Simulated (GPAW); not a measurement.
Consider MgCO3 (Magnesite, R-3c).

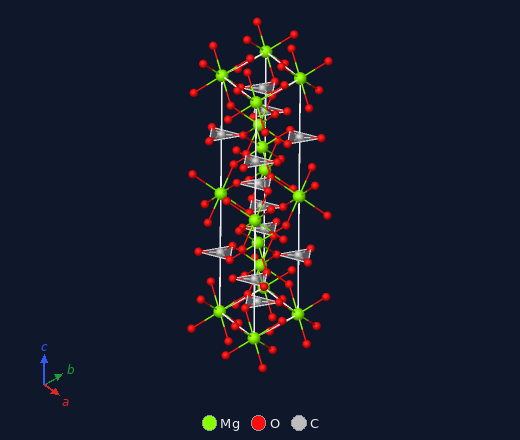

The structure (magnesium green, oxygen red, carbon light grey). Some periodic images of atoms are drawn too.

```
Mg O C
1.0
     2.31650    1.33743    5.00533
    -2.31650    1.33743    5.00533
     0.00000   -2.67486    5.00533
Mg O C
2 6 2
Direct
  0.00000 0.00000 0.00000
  0.50000 0.50000 0.50000
  0.52760 0.25000 0.97240
  0.25000 0.97240 0.52760
  0.97240 0.52760 0.25000
  0.47240 0.75000 0.02760
  0.75000 0.02760 0.47240
  0.02760 0.47240 0.75000
  0.25000 0.25000 0.25000
  0.75000 0.75000 0.75000
```

Absorber: atom 9, with 3 O at 1.29 Å (trigonal planar, site symmetry 32). Method: GPAW, LDA, full core hole (charged cell), 10-atom cell with 4.6 Å between holes, 6×6×6 k points, dipole transitions, Gaussian full width 0.9 eV up to 4 eV, rising linearly to 3.5 eV at 25 eV.

Question: Where do the maxima of the C K edge fall?

Main maxima up to 24 eV above the zero (height): 0.5 eV (4.63), 7.9 eV (2.99) and 10.1 eV (2.18). A K edge sees empty p states; at this planar three-fold site the curve for the electric vector normal to the plane peaks at 0.5 eV, where it is mainly π* that absorbs: that direction carries over 70 % of the weight there. The total-energy difference plus the lowest empty eigenvalue puts the zero at 290.82 eV. One term is added: -6.67 eV, since the hole is spin-paired here and a spin-polarised one costs that much less in the free atom (computed apart). The photon energy is then 284.15 eV. The functional and the charged cell's background leave an error in such absolute values: in the free atom LDA prices this hole 2.9 eV below PBE (computed apart), and PBE is itself good to a few eV.

The C K spectrum (energy from the lowest empty level; intensity scaled to a mean of 1 over the first 20 eV; polarised curves are means over the symmetry-equivalent atoms):

```csv
E (eV),isotropic,ε ⊥ c,ε ∥ c
-2.0,0.00,0.00,0.00
-0.5,0.21,0.00,0.64
1.0,2.29,0.00,6.87
2.5,0.00,0.00,0.00
4.0,0.00,0.00,0.01
5.5,0.11,0.15,0.01
7.0,1.64,2.45,0.00
8.5,2.41,3.61,0.02
10.0,2.17,3.18,0.15
11.5,1.63,2.25,0.40
13.0,0.92,1.18,0.42
14.5,0.57,0.66,0.41
16.0,0.36,0.33,0.42
17.5,0.31,0.23,0.47
19.0,0.28,0.20,0.45
20.5,0.27,0.23,0.37
22.0,0.36,0.36,0.35
23.5,0.36,0.39,0.30
25.0,0.31,0.33,0.27
26.5,0.32,0.35,0.24
28.0,0.38,0.45,0.23
29.5,0.41,0.47,0.27
31.0,0.39,0.38,0.40
```

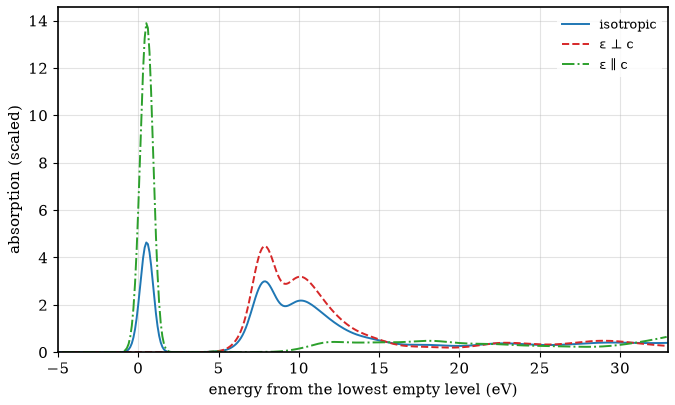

The C K edge.

The holes are only 4.6 Å apart, so the shape is probably not converged with cell size; no larger cell was run here. The mesh is coarse (0.30 Å⁻¹ between points), so small maxima may be mesh ripples. The structure is a published determination, not relaxed.

Wall times of the underlying runs (GPAW, LDA, MgCO3, 10 atoms, cutoff 500 eV), all on 2 MPI ranks of Arm Neoverse V2, shared host:

| run | k-mesh | spectrum's k-mesh | empty bands | core hole | wall time |
| --- | --- | --- | --- | --- | --- |
| SCF | 7×7×7 | – | – | – | 3.2 min |
| core-level spectrum | 5×5×5 | 6×6×6 | 59 | FCH | 4.2 min |

[Banner, clock and machine lines of the logs are left out without a mark of their own.]

[Logs are printed without paths, hosts, clocks, repeated set-up lines and the standing remarks that a program may print on its own settings, such as how far it seeks lower states.]

[Hosts, paths, dates, database ids (printed as entryN), source tags and the programs' standing remarks are cut or masked in the printed files.]

[Lists of maxima count a maximum above −3 eV only where it reaches 4 % of the highest in the window and stands out from its surroundings by 2 % of it (1.5 % where it reaches 55 %); shoulders and weaker maxima are passed over, and of the rest the first, up to two pre-edge ones and the few strongest are named.]
